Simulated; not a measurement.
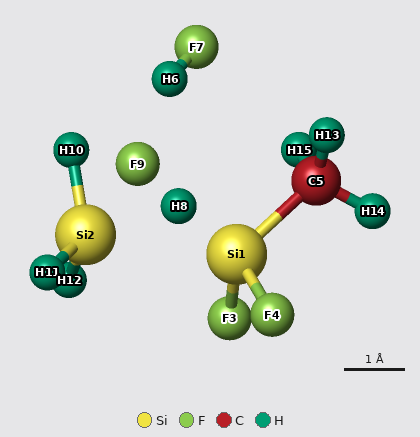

Fig. 1: The structure as given in the input (ball-and-stick view, seen at a tilt; atoms are numbered from 1 in the order of the input). Bond lengths as drawn: C–H 1.09 Å, C–Si 1.89 Å, F–H 0.95 Å, F–Si 1.61 to 1.62 Å and H–Si 1.45 to 1.47 Å.

Geometry relaxation, with input and output: CH₈F₄Si₂ (part 1 of 2)

CH₈F₄Si₂, computed with RKS PBE0-D4/def2-SVP.

The input holds or restrains some coordinates. Figures and captions count atoms from 1; the log counts them from 0 in places.

## Input file
```yaml
crystal:
  periodic: [false, false, false]
  atoms:
    - {symbol: Si, position_ang: [-0.005100, -0.997800, -0.477200]}
    - {symbol: Si, position_ang: [-0.472600, -0.331500, 1.936200]}
    - {symbol: F, position_ang: [-1.124300, -2.156800, -0.375000]}
    - {symbol: F, position_ang: [1.263200, -1.962200, -0.742700]}
    - {symbol: C, position_ang: [-0.409700, -0.024100, -2.040000]}
    - {symbol: H, position_ang: [1.089400, 2.198700, 0.394900]}
    - {symbol: F, position_ang: [0.482200, 2.599700, -0.219400]}
    - {symbol: H, position_ang: [0.951300, 0.050500, 0.522200]}
    - {symbol: F, position_ang: [1.621500, 0.926800, 1.207200]}
    - {symbol: H, position_ang: [-0.835200, 1.074200, 1.922900]}
    - {symbol: H, position_ang: [0.600200, -0.747800, 2.822200]}
    - {symbol: H, position_ang: [-1.661200, -1.163100, 2.146500]}
    - {symbol: H, position_ang: [0.299200, 0.778000, -2.218500]}
    - {symbol: H, position_ang: [-0.405900, -0.675400, -2.910600]}
    - {symbol: H, position_ang: [-1.393000, 0.431000, -1.968700]}
basis:
  gaussian: {orbitals: def2-SVP}
hamiltonian: {xc: pbe0, dispersion: d4}
relax: {f_tol: 0.04, max_steps: 150, escape_saddle: false, constraints: [{distance: [0, 6]}, {distance: [5, 8]}, {distance: [1, 7]}, {distance: [0, 1]}, {distance: [5, 6]}, {distance: [7, 8]}]}
```

Hardware: 5 CPU threads, shared host.

Command:
```bash
dft run in.yaml --threads 5 --pin off --events-out ev --progress --plain --max-ram 66560MiB --backend cpu
```

## Log
```
Functional definition: PBE0
  name "PBE0"
  cite "Adamo & Barone, J. Chem. Phys. 110, 6158 (1999) doi:10.1063/1.478522"
  cite "Perdew, Burke & Ernzerhof, Phys. Rev. Lett. 77, 3865 (1996) doi:10.1103/PhysRevLett.77.3865"
  parent pbe
  parameter a = 0.25
  parameter kappa = 0.804
  parameter beta = 0.06672455060314922
  exchange = (1 - a)*pbe_x(kappa = kappa, mu = beta*pi^2/3) + a*exact_x
  correlation = pbe_c(beta = beta)
1511 factors; integrals over basis functions are off by at most 5.1e-4 eV
mean field evaluation 1: about -27750.5503 eV, gradient 6.7e1 eV
mean field evaluation 2: about -27741.0331 eV, gradient 9.9e1 eV
mean field evaluation 4: about -27758.8038 eV, gradient 3.5e0 eV
mean field evaluation 8: about -27758.8440 eV, gradient 4.9e-2 eV
mean field evaluation 16: about -27758.8440 eV, gradient 3.5e-5 eV
mean field -27758.84399785 eV, -1020.1187013009 hartree, gradient 3.5e-5 eV, S^2 0.000000; 0 other end points of the search recorded, 0 dependent functions left out
the calculation of the forces begins
reference -27758.84402697 eV, -1020.1187023709 hartree; 39, 39 occupied and 107, 107 virtual orbitals, 1511 factors
relax step   1: F+E_penalty+E_count = -27759.11472698 eV  Δ(F+E_penalty+E_count) = +0.000e0 eV  max|allowed force component| = 1.017e0 eV/Å  Δτ_max = 0.0000 Å  (27 SCF iters, accepted)
  distance Si 0 - F 6 held at 3.639496 Å   reaction = -4.6107e-1 eV/Å
  distance H 5 - F 8 held at 1.600216 Å   reaction = +1.8969e-1 eV/Å
  distance Si 1 - H 7 held at 2.042746 Å   reaction = +1.4207e0 eV/Å
  distance Si 0 - Si 1 held at 2.546961 Å   reaction = -1.1277e0 eV/Å
  distance H 5 - F 6 held at 0.952291 Å   reaction = +5.6608e-1 eV/Å
  distance H 7 - F 8 held at 1.298574 Å   reaction = +3.2421e0 eV/Å
these checks for a lower state are left out or cut short: starts, cluster_reference, orbital_swaps, neighbouring_geometries, increment
1511 factors; integrals over basis functions are off by at most 5.3e-4 eV
mean field -27759.17870622 eV, -1020.1310016064 hartree, gradient 2.2e-5 eV, S^2 0.000000; 0 other end points of the search recorded, 0 dependent functions left out
[... from here on the field's lines of each further geometry are left out, up to the last ...]
relax step   2: F+E_penalty+E_count = -27759.45360067 eV  Δ(F+E_penalty+E_count) = -3.389e-1 eV  max|allowed force component| = 4.485e-1 eV/Å  Δτ_max = 0.1947 Å  (30 SCF iters, accepted)
relax step   3: F+E_penalty+E_count = -27759.58296688 eV  Δ(F+E_penalty+E_count) = -1.294e-1 eV  max|allowed force component| = 2.539e-1 eV/Å  Δτ_max = 0.1902 Å  (31 SCF iters, accepted)
relax step   4: F+E_penalty+E_count = -27759.62521307 eV  Δ(F+E_penalty+E_count) = -4.225e-2 eV  max|allowed force component| = 1.733e-1 eV/Å  Δτ_max = 0.2005 Å  (32 SCF iters, accepted)
relax step   5: F+E_penalty+E_count = -27759.63587318 eV  Δ(F+E_penalty+E_count) = -1.066e-2 eV  max|allowed force component| = 3.093e-1 eV/Å  Δτ_max = 0.1935 Å  (35 SCF iters, accepted)
relax step   6: F+E_penalty+E_count = -27759.68592339 eV  Δ(F+E_penalty+E_count) = -5.005e-2 eV  max|allowed force component| = 1.129e-1 eV/Å  Δτ_max = 0.2126 Å  (30 SCF iters, accepted)
relax step   7: F+E_penalty+E_count = -27759.68928505 eV  Δ(F+E_penalty+E_count) = -3.362e-3 eV  max|allowed force component| = 3.459e-1 eV/Å  Δτ_max = 0.1684 Å  (30 SCF iters, accepted)
relax step   8: F+E_penalty+E_count = -27759.69820875 eV  Δ(F+E_penalty+E_count) = -8.924e-3 eV  max|allowed force component| = 1.426e-1 eV/Å  Δτ_max = 0.1080 Å  (30 SCF iters, accepted)
relax step   9: F+E_penalty+E_count = -27759.70268344 eV  Δ(F+E_penalty+E_count) = -4.475e-3 eV  max|allowed force component| = 5.417e-2 eV/Å  Δτ_max = 0.1541 Å  (30 SCF iters, accepted)
relax step  10: F+E_penalty+E_count = -27759.70574647 eV  Δ(F+E_penalty+E_count) = -3.063e-3 eV  max|allowed force component| = 2.160e-2 eV/Å  Δτ_max = 0.0446 Å  (29 SCF iters, accepted)
relax step  11: F+E_penalty+E_count = -27759.70677001 eV  Δ(F+E_penalty+E_count) = -1.024e-3 eV  max|allowed force component| = 6.801e-2 eV/Å  Δτ_max = 0.0859 Å  (30 SCF iters, accepted)
relax step  12: F+E_penalty+E_count = -27759.70726928 eV  Δ(F+E_penalty+E_count) = -4.993e-4 eV  max|allowed force component| = 5.866e-2 eV/Å  Δτ_max = 0.0235 Å  (31 SCF iters, accepted)
the calculation of the forces begins
reference -27759.41393061 eV, -1020.1396459433 hartree; 39, 39 occupied and 107, 107 virtual orbitals, 1511 factors
relax step  13: F+E_penalty+E_count = -27759.70791232 eV  Δ(F+E_penalty+E_count) = -6.430e-4 eV  max|allowed force component| = 1.390e-2 eV/Å  Δτ_max = 0.0162 Å  (31 SCF iters, accepted)
```

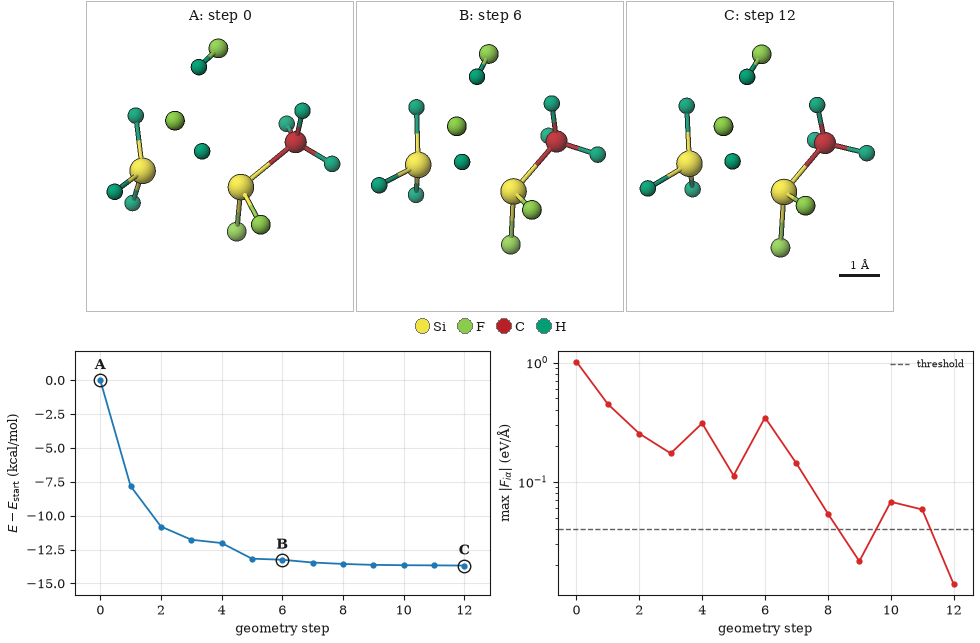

Fig. 2: Frames of the restrained relaxation (ball-and-stick view, seen at a tilt) above the curves, on which the letters mark them (the first geometry is step 0 here and step 1 in the log).

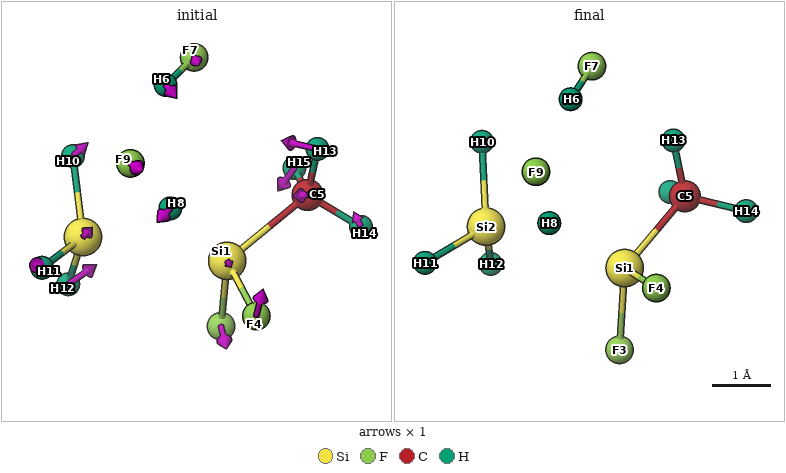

Fig. 3: Before (left) and after (right) the restrained relaxation, at one scale (ball-and-stick view, seen at a tilt). The pink arrows give the displacements, at true length. The energy falls by 13.7 kcal/mol in 12 geometry steps. Largest force component: 1 eV/Å at the start, 0.014 eV/Å at the end. The largest move after the best rigid fit is that of H13, 0.81 Å. Largest moves by element: H 0.81 Å, F 0.61 Å, C 0.36 Å, Si 0.30 Å. Distances before and after: Si1–C5 1.885 → 1.832 Å, Si2–H10 1.452 → 1.481 Å, Si2–H12 1.466 → 1.494 Å, C5–H13 1.085 → 1.103 Å. Among the angles that change: F3–Si1–C5 105.9° → 114.5°, F3–Si1–F4 97.2° → 105.1°, Si1–C5–H13 112.2° → 107.2°. (Atoms are counted from 1 in the order of the input.)

```
  distance Si 0 - F 6 held at 3.639496 Å   reaction = +5.0663e-2 eV/Å
  distance H 5 - F 8 held at 1.600216 Å   reaction = +1.9562e-1 eV/Å
  distance Si 1 - H 7 held at 2.042746 Å   reaction = +5.3853e-1 eV/Å
  distance Si 0 - Si 1 held at 2.546961 Å   reaction = +4.5857e-1 eV/Å
  distance H 5 - F 6 held at 0.952291 Å   reaction = +2.2582e-1 eV/Å
  distance H 7 - F 8 held at 1.298574 Å   reaction = +3.8381e0 eV/Å
1511 factors; integrals over basis functions are off by at most 6.9e-4 eV
mean field -27759.41390193 eV, -1020.1396448893 hartree, gradient 2.3e-5 eV, S^2 0.000000; 1 other end points of the search recorded, 0 dependent functions left out
the calculation of the forces begins
reference -27759.41393061 eV, -1020.1396459433 hartree; 39, 39 occupied and 107, 107 virtual orbitals, 1511 factors
Total energy: -27759.70794099 eV, -1020.1504506257 hartree
Atom 0 at     0.059109    -1.127015    -0.536268 Å, force    -0.111706     0.206966     0.420581 eV/Å
Atom 1 at    -0.605572    -0.176235     1.731160 Å, force     0.603138    -0.165509    -0.650086 eV/Å
Atom 2 at    -0.683252    -2.553334    -0.375068 Å, force     0.002166    -0.002928     0.001441 eV/Å
Atom 3 at     1.593160    -1.488106    -0.896887 Å, force     0.001983     0.004982    -0.001374 eV/Å
Atom 4 at    -0.690087    -0.017758    -1.786659 Å, force    -0.005208     0.010706    -0.006840 eV/Å
Atom 5 at     1.349513     1.927608     0.229103 Å, force    -0.056417    -0.019180    -0.017946 eV/Å
Atom 6 at     0.717722     2.442017    -0.263929 Å, force     0.136256    -0.183983     0.108664 eV/Å
Atom 7 at     1.217322    -0.179446     0.809283 Å, force     2.092568     2.770812     0.912519 eV/Å
Atom 8 at     2.086813     0.758250     1.035131 Å, force    -2.660058    -2.627116    -0.763138 eV/Å
Atom 9 at    -0.736817     1.295508     1.636265 Å, force    -0.002139    -0.002533    -0.000388 eV/Å
Atom 10 at     0.119502    -0.669040     2.929641 Å, force    -0.000416    -0.000605    -0.002233 eV/Å
Atom 11 at    -1.922433    -0.866463     1.585231 Å, force    -0.000821     0.000458    -0.001185 eV/Å
Atom 12 at    -0.247048     0.981909    -1.642316 Å, force     0.000598     0.002398    -0.002378 eV/Å
Atom 13 at    -0.478445    -0.380050    -2.804582 Å, force     0.002077     0.001840     0.001153 eV/Å
Atom 14 at    -1.779489     0.052357    -1.650107 Å, force    -0.002021     0.003693     0.001210 eV/Å
Dipole moment:    -0.630602    -0.289140     0.045302 e Å
```

## Trajectory as extended XYZ (Å, eV, eV/Å), 13 frames, from step=1 to step=13
```
15
Properties=species:S:1:pos:R:3:forces:R:3 step=1 energy=-27759.11473
Si   -0.0051   -0.9978   -0.4772   -0.8051  -0.9894  -1.9921
Si   -0.4726   -0.3315    1.9362    0.6152   0.3261  -0.6553
F    -1.1243   -2.1568   -0.3750   -0.7184  -0.0276   0.3563
F     1.2632   -1.9622   -0.7427    0.6843   0.3543   0.1603
C    -0.4097   -0.0241   -2.0400    0.4212  -0.0525   1.0171
H     1.0894    2.1987    0.3949   -0.3852  -0.0243  -0.3069
F     0.4822    2.5997   -0.2194    0.2563  -0.1808   0.2511
H     0.9513    0.0505    0.5222    1.1959   2.2832   2.7999
F     1.6215    0.9268    1.2072   -1.0238  -1.7701  -1.7753
H    -0.8352    1.0742    1.9229   -0.1852   0.5606   0.0149
H     0.6002   -0.7478    2.8222    0.4077  -0.1993   0.3313
H    -1.6612   -1.1631    2.1465   -0.3676  -0.4028  -0.2387
H     0.2992    0.7780   -2.2185    0.3391   0.4470   0.0528
H    -0.4059   -0.6754   -2.9106    0.0505  -0.5417  -0.1804
H    -1.3930    0.4310   -1.9687   -0.4851   0.2174   0.1648
15
Properties=species:S:1:pos:R:3:forces:R:3 step=2 energy=-27759.45360
Si   -0.0502   -1.0580   -0.4829   -0.1729  -0.3433  -0.7028
Si   -0.4825   -0.2923    1.9074    0.4504  -0.1001  -0.8057
F    -1.1714   -2.2188   -0.3498   -0.2431   0.1139  -0.0064
F     1.2903   -1.9494   -0.6873    0.1057   0.3396   0.0413
C    -0.4111    0.0097   -1.9694    0.1974  -0.2691   0.4445
H     1.0876    2.1507    0.3149   -0.2777  -0.0392  -0.1878
F     0.4362    2.5419   -0.2591    0.2352  -0.1581   0.2085
H     0.9904    0.0684    0.5388    1.4489   2.2300   2.4082
F     1.7514    0.9415    1.1260   -1.7285  -2.0128  -1.7191
H    -0.8804    1.1253    1.9286   -0.0188   0.1478   0.0579
H     0.5893   -0.7470    2.8107    0.0428   0.0038   0.1650
H    -1.6632   -1.2095    1.9574    0.0508   0.0980  -0.0005
H     0.3029    0.8347   -2.0933    0.0450   0.0200   0.1536
H    -0.3753   -0.6453   -2.8505   -0.0292  -0.0557  -0.1072
H    -1.4140    0.4483   -1.8915   -0.1061   0.0252   0.0507
```

Timing: the PBE0-D4/def2-SVP run behind this (15 atoms in its input) needed 38 s (wall time) on 5 threads of AMD EPYC 7R13. The machine was shared with other jobs. The program was a development build.
